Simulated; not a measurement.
# AgSbO3 (Fd-3m): the LDA gap against the k mesh of the density

Aim: see how gap, energy and time of AgSbO3 (Fd-3m) follow the k mesh of the density.

Main program and level: unnamed code; DFT, LDA, plane waves, PAW.

## Step 1: Set-up

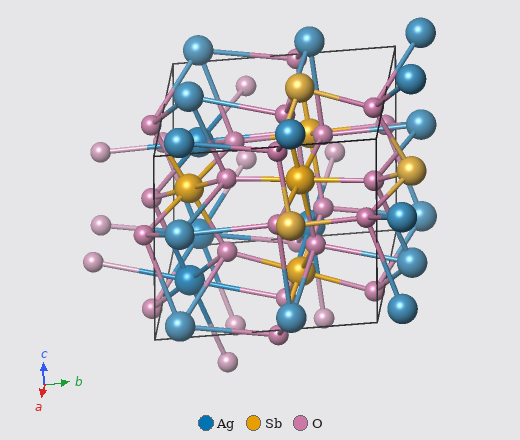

Start, viewed slightly off an axis; silver blue, antimony orange, oxygen pink. Some periodic images of atoms are drawn too.

The cell and positions come from the Crystallography Open Database and are kept as given unless a step says otherwise. Spin-orbit coupling is left out unless a step names it. The default PAW set here is soft_2. Its files were made with PBE.

## Step 2: k mesh of the density: 2×2×2

input.yaml reads:

```yaml
crystal:
  lattice:
    - [0.0, 5.12212, 5.12212]
    - [5.12212, 0.0, 5.12212]
    - [5.12212, 5.12212, 0.0]
  atoms:
    - { symbol: Ag, position: [0.125, 0.125, 0.125] }
    - { symbol: Ag, position: [0.625, 0.125, 0.125] }
    - { symbol: Ag, position: [0.125, 0.125, 0.625] }
    - { symbol: Ag, position: [0.125, 0.625, 0.125] }
    - { symbol: Sb, position: [0.625, 0.625, 0.625] }
    - { symbol: Sb, position: [0.125, 0.625, 0.625] }
    - { symbol: Sb, position: [0.625, 0.625, 0.125] }
    - { symbol: Sb, position: [0.625, 0.125, 0.625] }
    - { symbol: O, position: [0.551006, 0.948994, 0.948994] }
    - { symbol: O, position: [0.698994, 0.301006, 0.698994] }
    - { symbol: O, position: [0.948994, 0.551006, 0.551006] }
    - { symbol: O, position: [0.301006, 0.698994, 0.301006] }
    - { symbol: O, position: [0.948994, 0.551006, 0.948994] }
    - { symbol: O, position: [0.698994, 0.698994, 0.301006] }
    - { symbol: O, position: [0.551006, 0.948994, 0.551006] }
    - { symbol: O, position: [0.301006, 0.301006, 0.698994] }
    - { symbol: O, position: [0.698994, 0.301006, 0.301006] }
    - { symbol: O, position: [0.948994, 0.948994, 0.551006] }
    - { symbol: O, position: [0.301006, 0.698994, 0.698994] }
    - { symbol: O, position: [0.551006, 0.551006, 0.948994] }
kpoints:
  mp_grid: { grid: [2, 2, 2] }
  band_path:
    path:
      - [0.0, 0.0, 0.0]
      - [0.5, 0.0, 0.5]
      - [0.625, 0.25, 0.625]
      - [0.375, 0.375, 0.75]
      - [0.5, 0.5, 0.5]
      - [0.5, 0.25, 0.75]
    npoints: 1
hamiltonian:
  xc: lda
scf:
  occupations: { method: fixed }
  n_extra_bands: 10
output:
  eigenvalues: true
```

Command:

```
$ dft run input.yaml --threads 24 --pin off --max-ram 82944MiB --backend cuda --events-out ev --progress --plain --runs-dir out --devices 1 --max-vram 78GiB
```

Numbers of over 12 decimals in the logs are rounded to 6 here.

The log of the run:

```text
scf.n_extra_bands = 10 over 104 filled bands (N_el = 208.0): the run solves 114 bands
GPUs: using 1 of 1 available (devices: 1).
Engine: dft, aarch64-unknown-linux-gnu
Pseudopotentials: kind: paw
Pseudopotential: Ag, paw, valence charge 19, recommended cutoff 420 eV (normal), Ag.paw
Pseudopotential: Sb, paw, valence charge 15, recommended cutoff 420 eV (normal), Sb.paw
Pseudopotential: O, paw, valence charge 6, recommended cutoff 420 eV (normal), O.paw
Functional definition: SPW92
  exchange = slater_x
  correlation = pw_c
device memory: the entry about to start is reckoned to put 6.1 GiB on a device that reports 164.9 GiB free (of which the cap on the GPU budget leaves the run 78.0 GiB)
GPU FFT provider: cuFFT
GPU libraries: cuBLAS 13.8.1, cuFFT 12.4.0, cuSOLVER 12.3.2
GPU matrix products: emulated (plane waves: as basis.precision tells), large ones in fixed point in workspaces of 1.00 GiB
Crystal: 20 atoms, lattice volume = 268.769 Å³
Basis set: ecut = 420 eV, 5209 PW (Γ)
Bands: 114, of which v1, the nominal top of the filled ones, is band 104 counted from 1 (103 counted from 0)
Symmetry: 48 space group operations
Space group: Fd-3m (ITA 227), of the structure as read, at distance tolerance 6.5e-5 Å
k-points: 3 of 8
Non-local potential: Ag, projectors of the file, l = 0: 3, l = 1: 2, l = 2: 2, l = 3: 1
Non-local potential: Sb, projectors of the file, l = 0: 2, l = 1: 2, l = 2: 2, l = 3: 2
Non-local potential: O, projectors of the file, l = 0: 2, l = 1: 2, l = 2: 1
PAW form: soft (Blöchl's): semilocal exchange-correlation on the pseudo side does not see the compensation charge
PAW frozen core: Ag, regenerated for the run's functional, and the local potential with it (the file was generated under x = pbe(κ = 0.804, μ = 0.219515), c = pbe(β = 0.066725))
PAW frozen core: Sb, regenerated for the run's functional, and the local potential with it (the file was generated under x = pbe(κ = 0.804, μ = 0.219515), c = pbe(β = 0.066725))
PAW frozen core: O, regenerated for the run's functional, and the local potential with it (the file was generated under x = pbe(κ = 0.804, μ = 0.219515), c = pbe(β = 0.066725))
PAW one-centre angular grid: Ag, 590 points (default); XC on 64 Gauss nodes
PAW one-centre angular grid: Sb, 590 points (default); XC on 64 Gauss nodes
PAW one-centre angular grid: O, 110 points (default); XC on 64 Gauss nodes
Initial density: superposition of atomic densities (neutral atoms: chi_scale 0, normalization atom), corrected by the library's trained network
Initial wavefunctions: pseudopotential atomic-orbital guess
GPU buffer pool allocated for 125000 grid points (all kernels)
GPU transforms: local potential and band sums: pruned to the plane-wave sphere, on 50×50×50
Functional: x = slater, c = lda
SCF iter   1: F=—  HF=-61827.769472 eV  |F-HF|=—  |Δ(HF+E_count)|=         —  Δρ=1.69e-2  dr2=6.44e-1  ethr=1.77e-3  ⟨swp⟩=4.0  Hψ=1291  notcnv=0  defer=24
preconditioner: auto → Resta (q_TF=auto, 2.614 Å⁻¹)  ε∞=4.8  [insulator: Δε(μ)=0.229 eV  Ē_g=15.361 eV  n_scr=64 (ndim 8)  ℏωp=30.0 eV  f_vac=0.075  ε∞_Penn≈4.8]
SCF iter   2: F=—  HF=-61827.584461 eV  |F-HF|=—  |Δ(HF+E_count)|=   1.85e-1  Δρ=4.16e-3  dr2=2.29e-2  ethr=3.09e-4  ⟨swp⟩=2.0  Hψ=575  notcnv=0  defer=24
SCF iter   3: F=—  HF=-61827.578448 eV  |F-HF|=—  |Δ(HF+E_count)|=   6.01e-3  Δρ=1.92e-3  dr2=5.26e-3  ethr=1.10e-5  ⟨swp⟩=2.0  Hψ=546  notcnv=0  defer=24
SCF iter   4: F=—  HF=-61827.577532 eV  |F-HF|=—  |Δ(HF+E_count)|=   9.16e-4  Δρ=2.82e-4  dr2=2.10e-4  ethr=2.53e-6  ⟨swp⟩=2.7  Hψ=662  notcnv=0  defer=24
SCF iter   5: F=—  HF=-61827.575328 eV  |F-HF|=—  |Δ(HF+E_count)|=   2.20e-3  Δρ=1.26e-4  dr2=3.52e-5  ethr=1.01e-7  ⟨swp⟩=2.0  Hψ=627  notcnv=0  defer=7
SCF iter   6: F=—  HF=-61827.577334 eV  |F-HF|=—  |Δ(HF+E_count)|=   2.01e-3  Δρ=3.49e-5  dr2=4.16e-6  ethr=1.69e-8  ⟨swp⟩=2.0  Hψ=635  notcnv=0  defer=7
SCF iter   7: F=—  HF=-61827.577334 eV  |F-HF|=—  |Δ(HF+E_count)|=   4.46e-7  Δρ=8.31e-6  dr2=2.03e-7  ethr=2.00e-9  ⟨swp⟩=2.3  Hψ=479  notcnv=0  defer=7
SCF iter   8: F=-61827.577334 eV  HF=-61827.577334 eV  |F-HF|=5.68e-10  |Δ(HF+E_count)|=   4.63e-8  Δρ=1.55e-6  dr2=6.38e-9  ethr=4.81e-11  ⟨swp⟩=9.0  Hψ=1202  notcnv=0
SCF 1 converged in 8 iterations: F = -61827.577334 eV  dr2 = 6.38e-9
[...]
device memory: the entry about to start is reckoned to put 7.9 GiB on a device that reports 164.8 GiB free (of which the cap on the GPU budget leaves the run 78.0 GiB)
NSCF: frozen V_eff on 6 k-points
SCF converged after 8 iterations
Free energy (F): -61827.577334 eV
Harris-Foulkes:  -61827.577334 eV  (|F-HF|=5.68e-10)
Internal energy: -61827.577334 eV  (E = F + TS)
E sigma→0 (E₀):  -61827.577334 eV
Fermi energy:    9.357359 eV
--- Per-component energies (eV) ---
  E_band       = -1941.399824
  E_kinetic    = 5053.694386
  E_local      = -20916.563409  (includes V_loc(G=0)·N_el)
  E_nonlocal   = 2470.953830
  E_hartree    = 9024.629810
  E_xc         = -2142.250812
  E_vxc        = -2430.157561  (∫ρ·V_xc dr)
  E_paw        = -34610.685811  (= ΣΔE_a)
  E_vpaw       = -4168.609948  (= ΣTr[D̂ρ^β])
  E_aug_tail   = 0.031501  (compensation charges beyond the density's cutoff)
  E_ewald      = -20713.684410
  E_core_change = 6.297582  (= ΣΔE_core)
  E_smearing   = -0.000000  (= −TS)
  E_closure    = -0.000000  (closes the sum)
  Σ components = -61827.577334   (vs F -61827.577334, Δ=0.00e0)
--- Band table (eV) ---
  k-point 0: bands = [... 100 lower, 9.2500, 9.3574, 9.3574, 9.3574, 9.7209, 12.0854, 12.2230, 14.4469, ... 6 higher]
  k-point 1: bands = [... 100 lower, 9.2078, 9.2493, 9.2493, 9.3529, 11.8397, 12.0369, 12.7303, 13.5610, ... 6 higher]
  k-point 2: bands = [... 100 lower, 9.1709, 9.1709, 9.3027, 9.3027, 12.1894, 12.1894, 13.0422, 13.0422, ... 6 higher]
```

Wall time 1 s (1 × NVIDIA GB200 (shared by 2 runs) with 24 threads of Arm Neoverse V2, shared host); peak memory 1.1 GiB.

Numbers from this step:

* gap: 0.3636 eV
* valence top at: Γ
* conduction bottom at: Γ
* least direct gap: 0.3636 eV

The gap is direct, at Γ.

## Step 3: k mesh of the density: 4×4×4 (the default)

Changes to input.yaml since step 2:

```diff
@@ -27,12 +27,8 @@
 kpoints:
-  mp_grid: { grid: [2, 2, 2] }
+  mp_grid: { grid: [4, 4, 4] }
   band_path:
     path:
-      - [0.0, 0.0, 0.0]
-      - [0.5, 0.0, 0.5]
-      - [0.625, 0.25, 0.625]
-      - [0.375, 0.375, 0.75]
-      - [0.5, 0.5, 0.5]
-      - [0.5, 0.25, 0.75]
-    npoints: 1
+      - [[0.0, 0.0, 0.0], [0.5, 0.0, 0.5], [0.625, 0.25, 0.625]]
+      - [[0.375, 0.375, 0.75], [0.0, 0.0, 0.0], [0.5, 0.5, 0.5], [0.5, 0.25, 0.75], [0.5, 0.0, 0.5]]
+    npoints: 10
 hamiltonian:
@@ -40,3 +36,3 @@
 scf:
-  occupations: { method: fixed }
+  occupations: { method: fermi_dirac, width: 0.02 }
   n_extra_bands: 10
```

The log of the run:

```text
[...]
GPUs: using 1 of 1 available (devices: 1).
[...]
GPU FFT provider: cuFFT
GPU libraries: cuBLAS 13.8.1, cuFFT 12.4.0, cuSOLVER 12.3.2
[...]
Crystal: 20 atoms, lattice volume = 268.769 Å³
Basis set: ecut = 420 eV, 5209 PW (Γ)
Bands: 114, of which v1, the nominal top of the filled ones, is band 104 counted from 1 (103 counted from 0)
Symmetry: 48 space group operations
[...]
--- Band table (eV; the first three rows and the last of 8) ---
  k-point 0: bands = [... 100 lower, 9.2468, 9.3534, 9.3534, 9.3534, 9.7192, 12.0893, 12.2214, 14.4458, ... 6 higher]
  k-point 1: bands = [... 100 lower, 9.2206, 9.2790, 9.2790, 9.3508, 10.5986, 12.2840, 12.4549, 13.9976, ... 6 higher]
  k-point 2: bands = [... 100 lower, 9.2045, 9.2460, 9.2460, 9.3487, 11.8377, 12.0356, 12.7293, 13.5567, ... 6 higher]
  k-point 7: bands = [... 100 lower, 9.0934, 9.0934, 9.0995, 9.0995, 12.3512, 12.3512, 12.9793, 12.9793, ... 6 higher]
[key lines of the parts left out:]
SCF converged after 8 iterations
Free energy (F): -61827.638767 eV
Fermi energy:    9.564392 eV
```

Elapsed: 1.9 s, on 1 × NVIDIA GB200 (shared by 2 runs) with 24 threads; peak memory 1.2 GiB.

Numbers from this step:

- gap: 0.3658 eV
- valence top at: Γ
- conduction bottom at: Γ
- least direct gap: 0.3658 eV

The gap is 0.366 eV, +0.002 eV from the run before at this level.

## Step 4: k mesh of the density: 6×6×6

Changes to input.yaml since step 3:

```diff
@@ -27,8 +27,12 @@
 kpoints:
-  mp_grid: { grid: [4, 4, 4] }
+  mp_grid: { grid: [6, 6, 6] }
   band_path:
     path:
-      - [[0.0, 0.0, 0.0], [0.5, 0.0, 0.5], [0.625, 0.25, 0.625]]
-      - [[0.375, 0.375, 0.75], [0.0, 0.0, 0.0], [0.5, 0.5, 0.5], [0.5, 0.25, 0.75], [0.5, 0.0, 0.5]]
-    npoints: 10
+      - [0.0, 0.0, 0.0]
+      - [0.5, 0.0, 0.5]
+      - [0.625, 0.25, 0.625]
+      - [0.375, 0.375, 0.75]
+      - [0.5, 0.5, 0.5]
+      - [0.5, 0.25, 0.75]
+    npoints: 1
 hamiltonian:
@@ -36,3 +40,3 @@
 scf:
-  occupations: { method: fermi_dirac, width: 0.02 }
+  occupations: { method: fixed }
   n_extra_bands: 10
```

The log of the run:

```text
[...]
GPUs: using 1 of 1 available (devices: 1).
[...]
GPU FFT provider: cuFFT
GPU libraries: cuBLAS 13.8.1, cuFFT 12.4.0, cuSOLVER 12.3.2
[...]
Crystal: 20 atoms, lattice volume = 268.769 Å³
Basis set: ecut = 420 eV, 5209 PW (Γ)
Bands: 114, of which v1, the nominal top of the filled ones, is band 104 counted from 1 (103 counted from 0)
Symmetry: 48 space group operations
[...]
--- Band table (eV; the first three rows and the last of 16) ---
  k-point 0: bands = [... 100 lower, 9.2468, 9.3534, 9.3534, 9.3534, 9.7192, 12.0893, 12.2214, 14.4458, ... 6 higher]
  k-point 1: bands = [... 100 lower, 9.2287, 9.3081, 9.3081, 9.3521, 10.1661, 12.1995, 12.3329, 14.2244, ... 6 higher]
  k-point 2: bands = [... 100 lower, 9.2124, 9.2601, 9.2601, 9.3496, 11.0696, 12.3149, 12.5876, 13.7663, ... 6 higher]
  k-point 15: bands = [... 100 lower, 9.0632, 9.0632, 9.1994, 9.1994, 12.3063, 12.3063, 13.0014, 13.0014, ... 6 higher]
[key lines of the parts left out:]
SCF converged after 8 iterations
Free energy (F): -61827.639942 eV
Fermi energy:    9.353365 eV
```

It took 1.6 s on 1 × NVIDIA GB200 (shared by 2 runs) with 24 threads; peak memory 1.1 GiB.

Numbers from this step:

* gap: 0.3659 eV
* valence top at: Γ
* conduction bottom at: Γ
* least direct gap: 0.3659 eV

The gap is 0.366 eV, as in the run before at this level.

## Step 5: The series

Differences are against the last row; a negative gap means that bands overlap, and a run with a band path holds that path's time. Times are wall times on 1 × NVIDIA GB200 (shared by 2 runs) with 24 threads of Arm Neoverse V2, shared host, good to a factor of about two.

```
k mesh of the density  gap (eV)  direct gap (eV)  gap error (eV)  energy error (meV/atom)  irreducible k   time
                2×2×2     0.364            0.364          −0.002                     +3.1              3    1 s
                4×4×4     0.366            0.366         −0.0001                     +0.1              8  1.9 s
                6×6×6     0.366            0.366          +0.000                     +0.0             16  1.6 s
```

## Step 6: Summary of results

```yaml
2x2x2: 0.364 eV
4x4x4: 0.366 eV
6x6x6: 0.366 eV
```

**Reading.** The gap holds to 0.02 eV from 2×2×2 on, the cheapest setting tried. At 2×2×2 the gap is off by −0.002 eV and the energy by +3 meV/atom. The gap is read over the mesh and added points near the edges, so meshes differ mainly through the density and, for a hybrid, the exchange operator.

[Paths, hosts, dates, memory and timing lines, banners, echoed tables and standing remarks are left out of the program output.]

[Logs are printed without paths, hosts, clocks, repeated set-up lines and the standing remarks that a program may print on its own settings, such as how far it seeks lower states.]

[Runs of the session that timed out or met a known fault of the program may be left out.]

[Cells called generated may have been cut or substituted from an entry of the Crystallography Open Database or the Materials Project.]

[Hosts, paths, dates, database ids (printed as entryN), source tags and the programs' standing remarks are cut or masked in the printed files.]
